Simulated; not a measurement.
# Spin–orbit coupling in the absorption of RbCl

RbCl in the cubic space group Fm3̄m, with a = 6.548 Å. Both runs use PBE on 8 × 8 × 8 k-points, from independent transitions between the bands; one adds spin–orbit coupling. The plot shows ε₂.

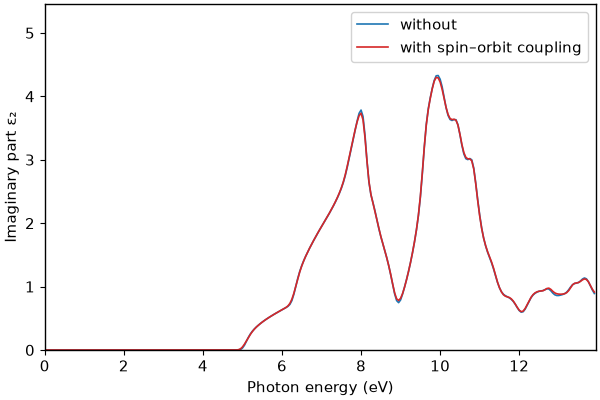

```
                     run  smallest vertical gap (eV)    ε∞  one peak of ε₂ (eV)
                 without                        5.05  2.60                  9.9
with spin–orbit coupling                        5.01  2.60                  9.9
```

The coupling changes the smallest vertical gap by −0.04 eV. In the range drawn the two curves lie at most 1 % of the tallest peak apart. Small bumps can be left over from the k-mesh. No excitons are included, and in a crystal with so wide a gap they dominate the measured onset. Local fields are left out. PBE as a rule gives too small a gap.

Unless a measurement is named, the values are calculated.

Measured cost of the runs behind these results (SCF and optical response, RbCl, 2 atoms, k-mesh 6×6×6, cutoff 420 eV, dense mesh 8×8×8), all on 4 threads of Intel Xeon Platinum 8488C (Sapphire Rapids), shared host:

| level | wall time |
| --- | --- |
| PBE | 3.4 s |
| PBE, spin-orbit | 25 s |
